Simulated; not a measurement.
## Ba (Im-3m, 1 atom in the cell): heat capacity C_V against temperature, fitted and tested on a withheld row

The database entry behind the starting cell differs from later determinations by our own check (0.1 to 0.3 % short, probably kX units), so it need not match the best structure at ambient conditions.

System: Ba (Im-3m, 1 atom in the cell), 1 Ba in the cell. Cell as run: a = 4.346, b = 4.346, c = 4.346 Å, angles 109.5, 109.5, 109.5°, 1 atoms. From the study “Lattice dynamics of Ba (Im-3m, 1 atom in the cell)”.

Method: DFT PBE, scalar-relativistic, plane waves, norm-conserving pseudopotentials. Settings shared by all rows: cutoff 770 eV, 12×12×12 k-mesh, 4×4×4 q-mesh, Methfessel-Paxton occupations, smearing width 0.2 eV, PAW set nc. Spin-orbit coupling is left out, which can matter for the heavy elements here. These are harmonic frequencies at zero temperature: anharmonic shifts, linewidths and thermal expansion are left out.

Harmonic thermodynamic functions per atom, from the density of states. Interpolated from a 4×4×4 q mesh.

Computed values, one withheld:

```
temperature (K)  heat capacity C_V (J/mol-atom/K)
              0                              0.00
             50                             20.75
            100                             23.78
            200                             24.64
            300                             24.81
            400                             24.86
            500                             24.89
            600                             24.91
            700                             24.92
            800                             24.92
            900                             24.92
           1000                                 ?
```

Q: Fit the rows given and predict the heat capacity C_V at temperature = 1000 K.

**Law.** At high temperature the harmonic heat capacity approaches 3R as C_V = 3R (1 − Θ²/20T² + b/T⁴), a parabola in 1/T², with Θ the second-moment Debye temperature. Only rows above 0.85 × 3R are used. In symbols, C_V = c0 + c1 w + c2 w², w = 10⁴/T², with heat capacity C_V in J/mol-atom/K.

**Fit.** Least squares on 9 rows gives c0 = 24.9397, c1 = -1.2064 and c2 = 0.046669.

```
temperature (K)         w  computed     fit  computed − fit
            100         1     23.78  23.780           0.000
            200      0.25     24.64  24.641          -0.001
            300   0.11111     24.81  24.806           0.004
            400    0.0625     24.86  24.864          -0.004
            500      0.04     24.89  24.892          -0.002
            600  0.027778     24.91  24.906           0.004
            700  0.020408     24.92  24.915           0.005
            800  0.015625     24.92  24.921          -0.001
            900  0.012346     24.92  24.925          -0.005
```

The intercept, 24.94, stands against 3R = 24.94 J/(mol K). From the linear term, Θ = √(−20 × 10⁴ c1 / c0) = 98.4 K.

**Prediction.** At temperature = 1000 K, w = 0.01, so the law predicts 24.928 J/mol-atom/K. The computed value is 24.93 J/mol-atom/K, within one unit of its last digit of the prediction. The row lies beyond the fitted rows, so this is an extrapolation. The miss is of the size of the rounding of the printed values.

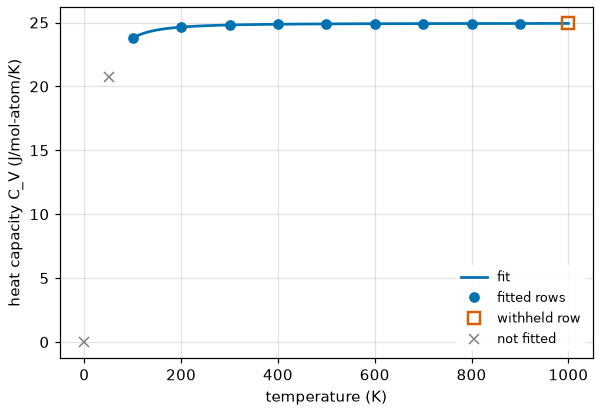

The rows, the fitted law and the withheld row.

Measured cost: 2.4 min on 4 threads of Arm Neoverse V1, shared host (DFPT phonons, PBE, Ba, 1 atom, k-mesh 12×12×12, cutoff 770 eV, q-mesh 4×4×4).

[Logs are printed without paths, hosts, clocks, repeated set-up lines and the standing remarks that a program may print on its own settings, such as how far it seeks lower states.]

[Hosts, paths, dates, database ids (printed as entryN), source tags and the programs' standing remarks are cut or masked in the printed files.]
